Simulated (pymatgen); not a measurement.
# How thermal motion changes the powder pattern of Mn₂Hg₅

Mn₂Hg₅ (space group P4/mbm, No. 127), with a = 9.758 Å and c = 2.998 Å. The lines were computed for Cu Kα radiation (1.5418 Å) by kinematic theory, once with the atoms at rest and then with B factors that average 1.02 Å², 2.04 Å² and 4.08 Å². Each pattern is scaled to its strongest line; the right panel compares each line with its height for atoms at rest, relative to the line at the lowest angle.

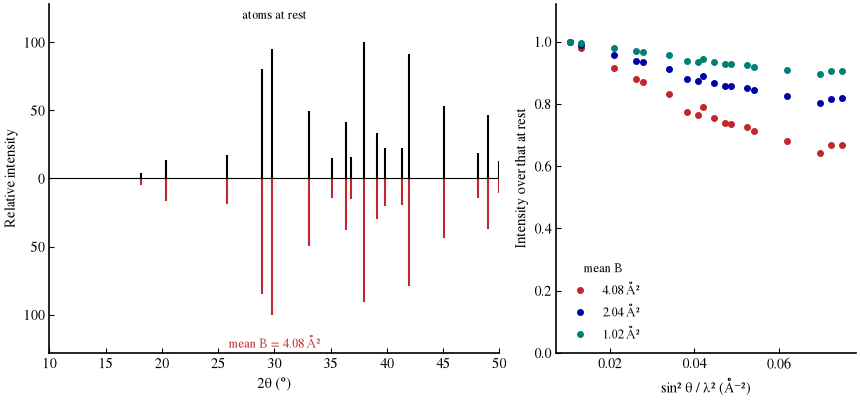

Thermal motion leaves every line where it is and weakens it by exp(−2B sin² θ/λ²), the more the higher the angle. (331) at 49.98°, the line at the highest angle that all runs share, keeps 67 % of its intensity when B averages 4.08 Å², measured against (200) at 18.18°. The formula with that mean B gives 59 %. The difference comes from the atoms' unlike B factors, which weigh differently in each line.

Wall times of the underlying runs (pymatgen, X-ray powder pattern, Mn2Hg5): 4 runs, 1.1 to 1.2 s each, on 1 thread of Arm Neoverse V2, shared host.
